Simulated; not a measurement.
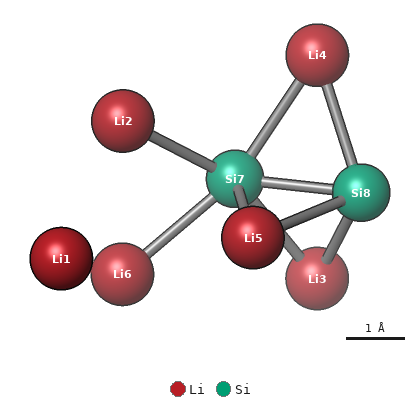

Fig. 1: The input geometry (ball-and-stick view, seen at a tilt; atoms are numbered from 1 in the order of the input). Sticks mark near contacts. Bond lengths as drawn: Li–Si 2.51 to 2.75 Å and Si–Si 2.27 Å.

## Li6Si2 (charge +1): single-point calculation

The run: single-point calculation of Li6Si2, charge +1, multiplicity 2. Method and program: UKS SPW92 (LDA)/def2-TZVP.

The geometry comes from this level: r2SCAN-D4/def2-SVP.

Log
```
Functional definition: SPW92
  name "SPW92"
  cite "Dirac, Proc. Camb. Phil. Soc. 26, 376 (1930) doi:10.1017/S0305004100016108"
  cite "Slater, Phys. Rev. 81, 385 (1951) doi:10.1103/PhysRev.81.385"
  cite "Perdew & Wang, Phys. Rev. B 45, 13244 (1992) doi:10.1103/PhysRevB.45.13244"
  exchange = slater_x
  correlation = pw_c
these checks for a lower state are left out or cut short: starts
1278 factors; their error is unknown
mean field evaluation 1: about -16894.2972 eV, gradient 1.7e1 eV
mean field evaluation 2: about -16894.6863 eV, gradient 4.3e-1 eV
mean field evaluation 4: about -16894.6821 eV, gradient 3.1e-2 eV
mean field evaluation 8: about -16894.6821 eV, gradient 2.3e-5 eV
mean field -16894.68207823 eV, -620.8681147481 hartree, gradient 2.3e-5 eV, S^2 0.754943; 0 other end points of the search recorded, 0 dependent functions left out
reference -16894.68214632 eV, -620.8681172503 hartree; 23, 22 occupied and 135, 136 virtual orbitals, 1278 factors
Total energy: -16894.68214632 eV, -620.8681172503 hartree
Checks for a lower state left out: starts
```

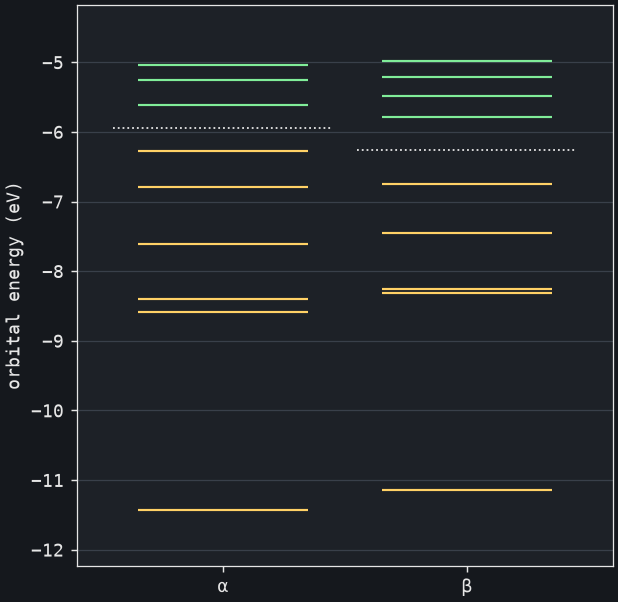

Fig. 2: Orbital energies near the frontier for α and β spins; the dotted line parts filled from empty levels, and levels within 0.02 eV of each other stand side by side. α: highest filled −6.28 eV, lowest empty −5.61 eV, 0.67 eV apart; β: highest filled −6.74 eV, lowest empty −5.78 eV, 0.96 eV apart.

This output came from the following input.

The input
```yaml
crystal:
  periodic: [false, false, false]
  atoms:
    - {symbol: Li, position_ang: [-1.181101, 3.105152, 1.961118]}
    - {symbol: Li, position_ang: [-0.201986, 2.042253, -0.958863]}
    - {symbol: Li, position_ang: [-0.753420, -2.930610, -0.111045]}
    - {symbol: Li, position_ang: [2.134059, -0.607263, -2.058385]}
    - {symbol: Li, position_ang: [0.795413, 0.311545, 1.553590]}
    - {symbol: Li, position_ang: [-2.188863, 0.450421, 0.376943]}
    - {symbol: Si, position_ang: [-0.117903, -0.512686, -0.789372]}
    - {symbol: Si, position_ang: [1.513800, -1.858812, 0.026003]}
basis:
  gaussian: {orbitals: def2-TZVP, initial_orbitals: start.molden}
total_charge: 1
magnetization: {spin_polarized: true, initial_magnetization: 1}
hamiltonian: {xc: lda}
scf: {omitted_lower_state_checks: [starts]}
output: {orbitals: {seedname: orbitals}}
```

Launched with:
```bash
dft run in.yaml --threads 4 --pin off --events-out ev --progress --plain --max-ram 3916MiB
```

Results in brief

```tsv
quantity	value
outcome	converged
total energy	−16894.6821 eV
⟨S²⟩	0.755
SCF solution under orbital rotations	stable
HOMO (either spin)	−6.28 eV
LUMO (either spin)	−5.78 eV
hardware	4 threads of AMD EPYC, 23 GiB of memory available, shared host
wall time	1.3 s (CPU time 4.3 s)
peak memory	0.25 GiB
```
